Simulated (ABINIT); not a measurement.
# CaSe: electron bands

CaSe, cubic, space group Fm3̄m (No. 225), with a = 5.912 Å. The plot shows bands computed with LDA in ABINIT (a plane-wave cutoff of 1306 eV). Dots are the computed points. Zero is the top of the valence band.

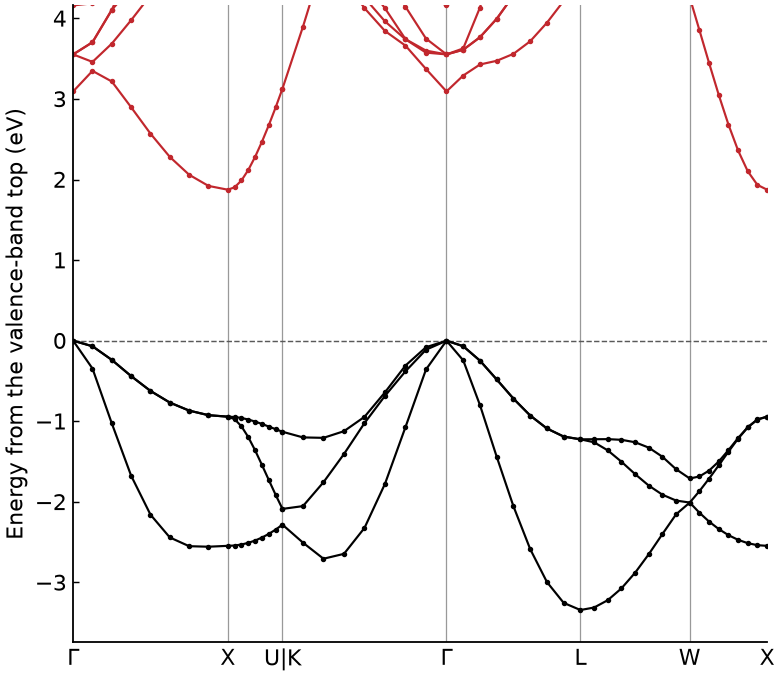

## Questions

1. Where on the path is the highest filled state?
2. Where is the bottom of the conduction band?
3. Is the gap on this path direct, and how large is it?

## Answers

1. At Γ.
2. At X.
3. Indirect, 1.87 eV; the smallest vertical gap is 2.82 eV.

Gaps from LDA tend to fall short of measured ones, often by a third or more. Spin–orbit coupling isn't included.

Wall times in the study that this comes from, which may hold more runs than are used here (ABINIT, LDA, CaSe, 2 atoms, cutoff 48 Ha), all on 4 MPI ranks of Arm Neoverse V1, shared host:

| run | k-mesh | wall time |
| --- | --- | --- |
| SCF | 6×6×6 | 21 s |
| bands | – | 37 s |

Each time is that of one step. Some steps read the files of earlier runs, which need not all be listed here.
